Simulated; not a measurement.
# SiH₅ (doublet): one geometry, many settings at distance Si1–H5 along a hydrogen transfer = 1.988 Å

What do other methods and options give for SiH₅ (doublet) at this geometry, and how long do they take?

Method: the settings change from run to run; program: unnamed code, Gaussian basis.

10 further runs of the same task are left out: 9 that didn't finish, 1 set aside as unsound or not needed.

## (1) What is computed

The geometry derives from fragments relaxed apart (PBE0/def2-TZVP) and kept rigid, so it is no stationary point. A hydrogen atom is moved between rigid fragments.

6 atoms, charge 0, spin multiplicity 2.

Atoms are counted from 1 here; the program's logs count them from 0.

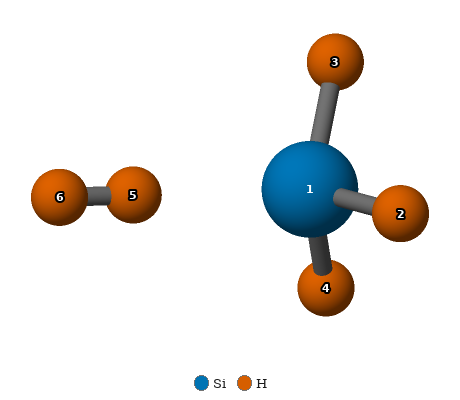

The structure; silicon blue, hydrogen orange; atoms are numbered from 1 in the order of the file.

As a file:

```xyz
6

Si   -0.10103    0.00000    0.00000
H    -0.59591    1.39971    0.00000
H    -0.59591   -0.69985    1.21218
H    -0.59591   -0.69985   -1.21218
H     1.88697    0.00000    0.00000
H     2.71597    0.00000    0.00000
```

## (2) NEVPT4(SD)(3,7)/6-31G

File in.yaml:

```yaml
crystal:
  periodic: [false, false, false]
  atoms:
    - {symbol: Si, position_ang: [-0.101033, 0.000000, 0.000000]}
    - {symbol: H, position_ang: [-0.595905, 1.399708, 0.000000]}
    - {symbol: H, position_ang: [-0.595905, -0.699854, 1.212183]}
    - {symbol: H, position_ang: [-0.595905, -0.699854, -1.212183]}
    - {symbol: H, position_ang: [1.886967, 0.000000, 0.000000]}
    - {symbol: H, position_ang: [2.715967, 0.000000, 0.000000]}
basis:
  gaussian: {orbitals: 6-31G, point_charges: [{charge: 1.00, position_ang: [6.384, 0.483, -0.420]}]}
magnetization: {spin_polarized: false, initial_magnetization: 1}
correlation: {method: fic_nevpt4_sd, electrons: outside_noble_gas, active_space: {window: {electrons: 3, orbitals: 7}, states: [{multiplicity: 2, weights: [1, 1, 1, 1]}, {multiplicity: 4, weights: [1]}], root: 2}}
scf: {lower_state_search: full}
```

Run with:

```
> dft run in.yaml --threads 1 --pin off --events-out ev --progress --plain --max-ram 2393MiB
```

Output:

```text
Functional definition: HF
  name "HF"
  cite "Fock, Z. Phys. 61, 126 (1930) doi:10.1007/BF01340294"
  parent pbe
  exchange = exact_x
  correlation = 0
505 factors; integrals over basis functions are off by at most 1.2e-7 eV
mean field evaluation 1: about -7936.1727 eV, gradient 7.7e0 eV
mean field evaluation 2: about -7936.1747 eV, gradient 7.7e0 eV
mean field evaluation 4: about -7936.6184 eV, gradient 3.8e-1 eV
mean field evaluation 8: about -7936.6215 eV, gradient 2.1e-6 eV
mean field evaluation 16: about -7936.6104 eV, gradient 7.7e-1 eV
mean field evaluation 32: about -7936.6215 eV, gradient 8.3e-5 eV
mean field -7936.62153465 eV, -291.6654617632 hartree, gradient 8.7e-6 eV, S^2 0.750000; 3 other end points of the search recorded, 0 dependent functions left out
reference -7936.62153465 eV, -291.6654617632 hartree; 10, 9 occupied and 13, 14 virtual orbitals, 505 factors
state -7937.01163185 eV, -291.6797975709 hartree
state -7931.01741628 eV, -291.4595142114 hartree
state -7930.65313659 eV, -291.4461271800 hartree
state -7930.61407687 eV, -291.4446917618 hartree
state -7937.01163185 eV, -291.6797975709 hartree; corrected -7939.25238303 eV, -291.7621436577 hartree
state -7931.01741628 eV, -291.4595142114 hartree; corrected -7933.51470864 eV, -291.5512880131 hartree
state -7930.65313659 eV, -291.4461271800 hartree; corrected -7932.98499343 eV, -291.5318213382 hartree
state -7930.61407687 eV, -291.4446917618 hartree; corrected -7932.97398661 eV, -291.5314168451 hartree
state -7927.89613909 eV, -291.3448093905 hartree
state -7927.89613909 eV, -291.3448093905 hartree; corrected -7930.35935617 eV, -291.4353309486 hartree
Total energy: -7932.98499343 eV, -291.5318213382 hartree
```

Wall time 2.9 s (1 thread of Arm Neoverse V1, shared host).

From the report: 147 determinants; active occupations (of the averaged states) 1.57, 0.80, 0.39, 0.20, 0.03, 0.00, 0.00.

## (3) CCSD on UHF/STO-3G

File in.yaml:

```yaml
crystal:
  periodic: [false, false, false]
  atoms:
    - {symbol: Si, position_ang: [-0.101033, 0.000000, 0.000000]}
    - {symbol: H, position_ang: [-0.595905, 1.399708, 0.000000]}
    - {symbol: H, position_ang: [-0.595905, -0.699854, 1.212183]}
    - {symbol: H, position_ang: [-0.595905, -0.699854, -1.212183]}
    - {symbol: H, position_ang: [1.886967, 0.000000, 0.000000]}
    - {symbol: H, position_ang: [2.715967, 0.000000, 0.000000]}
basis:
  gaussian: {orbitals: STO-3G, fitting: {mean_field: def2-universal-jkfit}}
magnetization: {spin_polarized: true, initial_magnetization: 1}
correlation: {method: ccsd, electrons: all, diis_vectors: 4}
accuracy: high
scf: {omitted_lower_state_checks: [cluster_reference]}
```

Same command.

Output, shortened:

```text
Functional definition: HF
  name "HF"
  cite "Fock, Z. Phys. 61, 126 (1930) doi:10.1007/BF01340294"
  parent pbe
[...]
218 factors; integrals over basis functions are off by at most 7.5e-3 eV
[...]
mean field -7846.94629246 eV, -288.3699573966 hartree, gradient 9.1e-9 eV, S^2 0.762384; 0 other end points of the search recorded, 0 dependent functions left out
reference -7846.94629246 eV, -288.3699573966 hartree; 10, 9 occupied and 4, 5 virtual orbitals, 218 factors
second order -1.43775075 eV of doubles, -0.00000000 eV of singles
cycle   1  -1.90205869 eV  change   -4.6e-1 eV  update   5.7e-2
[...]
cycle  19  -2.19316742 eV  change  -3.3e-10 eV  update   2.2e-9
Total energy: -7849.13945987 eV, -288.4505548125 hartree
Checks for a lower state left out: cluster_reference
```

It took 0.27 s on 1 thread of Arm Neoverse V1, shared host.

From the report: ⟨S²⟩ of the determinant 0.762 (pure doublet: 0.75); correlation -2.1932 eV; T1 0.004; largest double amplitude 0.09.

## (4) NEVPT2(5,6)/6-31G*

File in.yaml:

```yaml
crystal:
  periodic: [false, false, false]
  atoms:
    - {symbol: Si, position_ang: [-0.101033, 0.000000, 0.000000]}
    - {symbol: H, position_ang: [-0.595905, 1.399708, 0.000000]}
    - {symbol: H, position_ang: [-0.595905, -0.699854, 1.212183]}
    - {symbol: H, position_ang: [-0.595905, -0.699854, -1.212183]}
    - {symbol: H, position_ang: [1.886967, 0.000000, 0.000000]}
    - {symbol: H, position_ang: [2.715967, 0.000000, 0.000000]}
basis:
  gaussian: {orbitals: "6-31G*"}
magnetization: {spin_polarized: false, initial_magnetization: 1}
correlation: {method: sc_nevpt2, electrons: outside_noble_gas, active_space: {window: {electrons: 5, orbitals: 6}, states: [{multiplicity: 2, weights: [1, 1]}, {multiplicity: 4, weights: [1]}], root: 0}}
output: {forces: true}
```

Launched as before.

Output, shortened:

```text
Functional definition: HF
  name "HF"
  cite "Fock, Z. Phys. 61, 126 (1930) doi:10.1007/BF01340294"
  parent pbe
[...]
564 factors; integrals over basis functions are off by at most 1.1e-7 eV
[...]
mean field -7937.63247339 eV, -291.7026130764 hartree, gradient 9.2e-7 eV, S^2 0.750000; 0 other end points of the search recorded, 0 dependent functions left out
reference -7937.63247339 eV, -291.7026130764 hartree; 10, 9 occupied and 19, 20 virtual orbitals, 564 factors
state -7938.31402384 eV, -291.7276595938 hartree
state -7932.78433783 eV, -291.5244473807 hartree
state -7938.31402384 eV, -291.7276595938 hartree; corrected -7940.25903813 eV, -291.7991375504 hartree
state -7932.78433783 eV, -291.5244473807 hartree; corrected -7934.64038567 eV, -291.5926558809 hartree
state -7929.34804372 eV, -291.3981659014 hartree
state -7929.34804372 eV, -291.3981659014 hartree; corrected -7931.31564388 eV, -291.4704738738 hartree
[...]
WARN: the results are in doubt because the forces break the atoms' symmetry
Total energy: -7940.25903813 eV, -291.7991375504 hartree
Atom 0 at    -0.101033     0.000000     0.000000 Å, force    -0.897366     0.187949    -1.089227 eV/Å
Atom 1 at    -0.595905     1.399708     0.000000 Å, force     0.031121     0.191598     0.402470 eV/Å
Atom 2 at    -0.595905    -0.699854     1.212183 Å, force    -0.260221    -0.155441     0.519553 eV/Å
Atom 3 at    -0.595905    -0.699854    -1.212183 Å, force     0.195378    -0.219995     0.173576 eV/Å
Atom 4 at     1.886967     0.000000     0.000000 Å, force     2.106131    -0.011510    -0.009486 eV/Å
Atom 5 at     2.715967     0.000000     0.000000 Å, force    -1.175043     0.007400     0.003113 eV/Å
Dipole moment:     0.024830    -0.006933     0.075593 e Å
In doubt: the forces break the atoms' symmetry
```

Run time: 2.8 s. Hardware: 1 thread of Arm Neoverse V1, shared host.

From the report: 300 determinants; active occupations (of the averaged states) 1.97, 1.64, 0.69, 0.65, 0.04, 0.01. The program marks this result as in doubt; its last lines say why.

## (5) CISD/6-31++G**

Changes to in.yaml since step 4:

```diff
@@ -10,5 +10,4 @@
 basis:
-  gaussian: {orbitals: "6-31G*"}
+  gaussian: {orbitals: "6-31++G**"}
 magnetization: {spin_polarized: false, initial_magnetization: 1}
-correlation: {method: sc_nevpt2, electrons: outside_noble_gas, active_space: {window: {electrons: 5, orbitals: 6}, states: [{multiplicity: 2, weights: [1, 1]}, {multiplicity: 4, weights: [1]}], root: 0}}
-output: {forces: true}
+correlation: {active_space: {ras: {orbitals: [9, 1, 43], electrons: 19, max_holes: 2, max_particles: 2}, fixed_orbitals: true}}
```

Same command.

Output:

```text
Functional definition: HF
  name "HF"
  cite "Fock, Z. Phys. 61, 126 (1930) doi:10.1007/BF01340294"
  parent pbe
  exchange = exact_x
  correlation = 0
473 factors; integrals over basis functions are off by at most 1.4e-3 eV
mean field evaluation 1: about -7937.1562 eV, gradient 9.5e0 eV
mean field evaluation 2: about -7937.1767 eV, gradient 9.5e0 eV
mean field evaluation 4: about -7937.9341 eV, gradient 4.6e-1 eV
mean field evaluation 8: about -7937.9378 eV, gradient 3.8e-2 eV
mean field -7937.93785893 eV, -291.7138357880 hartree, gradient 1.5e-6 eV, S^2 0.750000; 0 other end points of the search recorded, 0 dependent functions left out
reference -7937.93785893 eV, -291.7138357880 hartree; 10, 9 occupied and 43, 44 virtual orbitals, 473 factors
state -7942.19781188 eV, -291.8703861715 hartree
Total energy: -7942.19781188 eV, -291.8703861715 hartree
```

Run time: 17 s. Hardware: 1 thread of Arm Neoverse V1, shared host.

From the report: 201,492 determinants.

## (6) All runs side by side

 † marks a result that the program doubts.

| level | correlated | functions | energy (eV) | time |
| --- | --- | --- | --- | --- |
| NEVPT4(SD)(3,7)/6-31G (excited root 2 of an average, beside a point charge) | outside noble gas | 23 | -7932.9850 | 2.9 s |
| CCSD on UHF/STO-3G | all | 14 | -7849.1395 | 0.27 s |
| NEVPT2(5,6)/6-31G* (lowest root of an average) † | outside noble gas | 29 | -7940.2590 | 2.8 s |
| CISD/6-31++G** | all | 53 | -7942.1978 | 17 s |

## (7) What came out

| quantity | value |
| --- | --- |
| runs | 4 |
| quickest | CCSD on UHF/STO-3G, 0.27 s |
| slowest | CISD/6-31++G**, 17 s |

In words: Total energies in different bases, with other cores or another treatment of relativity can't be set against each other. CISD/6-31++G** took 63 times as long as CCSD on UHF/STO-3G; the jobs differ in more than the method.
